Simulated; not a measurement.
## Field-gradient calculation, with input and output: LiCu6OF11 (part 1 of 4)

LiCu6OF11 (P1, 19 atoms in the cell), computed with DFT, PBE, plane-wave PAW, default files, scalar-relativistic, spin-polarised.

The structure derives from a Materials Project entry. It belongs to a series of runs on one base structure; here: denser k-mesh and wider smearing, since the run found no gap. Figures and captions count atoms from 1; the log counts them from 0 in places.

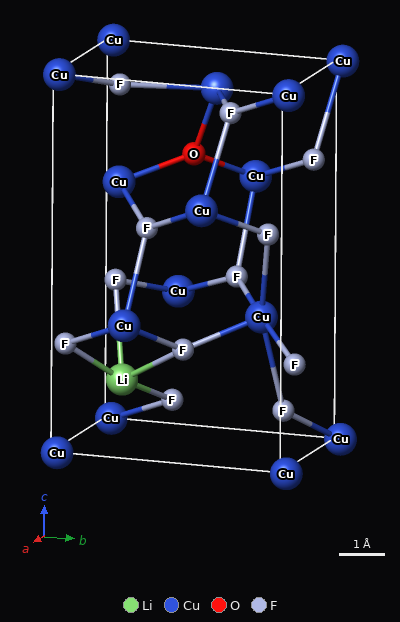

**Figure 1.** The structure as given in the input (ball-and-stick view of the cell of the calculation, seen slightly off an axis). An atom can appear more than once, as a periodic image.

### Key numbers

```csv
quantity,value
outcome,converged
space group (tolerance 0.01 Å),P1 (1)
electrons treated,200
free energy,−49410.7693 eV
Fermi energy,5.885 eV
net moment of the cell,3.98 μB
integrated absolute moment,5.01 μB
pressure,1.61 GPa
field gradient V_zz (10²¹ V/m²),"Li 0.0886, Cu −13.88, Cu −10.30, Cu −14.97, Cu −11.17, Cu −14.81, Cu −13.83, O −12.64 (the first 8 of 19 sites)"
largest force (length of the vector),0.182 eV/Å
hardware,"2 threads of Intel Xeon @ 2.50GHz (Skylake/Cascade Lake), 189 GiB of memory available, shared host"
wall time,30 min (CPU time 48 min)
peak memory,2.9 GiB
```

### The input
```yaml
crystal:
  lattice:
    - [4.7841559559, 0.0, 0.0]
    - [-9.18592e-05, 5.3531257824, 0.0]
    - [-0.2049423913, -0.3978503606, 8.6113870473]
  atoms:
    - { symbol: Li, position: [0.510637, 0.193095, 0.156741] }
    - { symbol: Cu, position: [9.9e-05, 0.027187, 0.998415], spin: 1.0 }
    - { symbol: Cu, position: [0.425844, 0.579547, 0.940423], spin: 1.0 }
    - { symbol: Cu, position: [0.016645, 0.654299, 0.67452], spin: 1.0 }
    - { symbol: Cu, position: [0.5032, 0.17296, 0.677802], spin: 1.0 }
    - { symbol: Cu, position: [0.510021, 0.799143, 0.355478], spin: 1.0 }
    - { symbol: Cu, position: [0.997198, 0.315415, 0.350036], spin: 1.0 }
    - { symbol: O, position: [0.306181, 0.452463, 0.749609] }
    - { symbol: F, position: [0.806834, 0.728587, 0.917749] }
    - { symbol: F, position: [0.217388, 0.954078, 0.753647] }
    - { symbol: F, position: [0.674879, 0.214357, 0.953237] }
    - { symbol: F, position: [0.709858, 0.872862, 0.595987] }
    - { symbol: F, position: [0.803146, 0.366638, 0.593267] }
    - { symbol: F, position: [0.192609, 0.615775, 0.423459] }
    - { symbol: F, position: [0.319199, 0.116955, 0.398772] }
    - { symbol: F, position: [0.68007, 0.4984, 0.268206] }
    - { symbol: F, position: [0.318792, 0.852536, 0.093452] }
    - { symbol: F, position: [0.800489, 0.013445, 0.268321] }
    - { symbol: F, position: [0.179136, 0.334757, 0.08088] }
magnetization:
  spin_polarized: true
kpoints:
  mp_grid: { grid: [7, 6, 4] }
scf:
  occupations: { method: fermi_dirac, width: 0.05 }
hamiltonian:
  xc: pbe
  pseudopotentials: { kind: paw }
output:
  forces: true
  stress: true
  populations: true
  efg:
    quadrupole_moments_barn: { Li: -0.0401, Cu: -0.22, O: -0.02558 }
    contact_densities: true
  write_density: true
  write_potential: true
  elf: true
  volumetric_format: npy
```

Run as:
```bash
dft run input.yaml --threads 2 --pin off --max-ram 5120MiB --backend cpu --events-out ev --progress --plain --runs-dir out
```

### What the program printed
```
Engine: dft, x86_64-unknown-linux-gnu
Pseudopotentials: kind: paw
Pseudopotential: Li, paw, valence charge 3, recommended cutoff 420 eV (normal), Li.paw
Pseudopotential: Cu, paw, valence charge 19, recommended cutoff 420 eV (normal), Cu.paw
Pseudopotential: O, paw, valence charge 6, recommended cutoff 420 eV (normal), O.paw
Pseudopotential: F, paw, valence charge 7, recommended cutoff 420 eV (normal), F.paw
Functional definition: PBE
  parameter kappa = 0.804
  parameter beta = 0.06672455060314922
  exchange = pbe_x(kappa = kappa, mu = beta*pi^2/3)
  correlation = pbe_c(beta = beta)
Crystal: 19 atoms, lattice volume = 220.539 Å³
Basis set: ecut = 420 eV, 4285 PW (Γ), exchange–correlation on 64×72×120 points (8 copies of the dense FFT grid, shifted against one another)
Bands: 124, of which v1, the nominal top of the filled ones, is band 100 counted from 1 (99 counted from 0)
Symmetry: 1 space group operations
Space group: P1 (ITA 1), of the structure as read, at distance tolerance 6.0e-5 Å
Magnetic group: BNS 1.1 (UNI 1), of the structure as read, at distance tolerance 6.0e-5 Å
k-points: 86 of 168 (time reversal used)
Non-local potential: Li, projectors of the file, l = 0: 3, l = 1: 2, l = 2: 1
Non-local potential: Cu, projectors of the file, l = 0: 3, l = 1: 2, l = 2: 3, l = 3: 1
Non-local potential: O, projectors of the file, l = 0: 2, l = 1: 2, l = 2: 1
Non-local potential: F, projectors of the file, l = 0: 2, l = 1: 2, l = 2: 1
PAW form: soft (Blöchl's): semilocal exchange-correlation on the pseudo side does not see the compensation charge
PAW one-centre angular grid: Li, 110 points (default); XC on 64 Gauss nodes
PAW one-centre angular grid: Cu, 590 points (default); XC on 64 Gauss nodes
PAW one-centre angular grid: O, 110 points (default); XC on 64 Gauss nodes
PAW one-centre angular grid: F, 110 points (default); XC on 64 Gauss nodes
Initial density: superposition of atomic densities (chi_scale 0.1, normalization cell, long waves 13 % of neutral atoms (reshape's long-wave potential 1.13 eV rms, cloud 1.89 Å wide))
Starting moments: Σ|m| = 6 μB on 6 of 19 sites
Initial wavefunctions: pseudopotential atomic-orbital guess
Functional: x = pbe(κ = 0.804, μ = 0.2195149727645171), c = pbe(β = 0.06672455060314922)
```
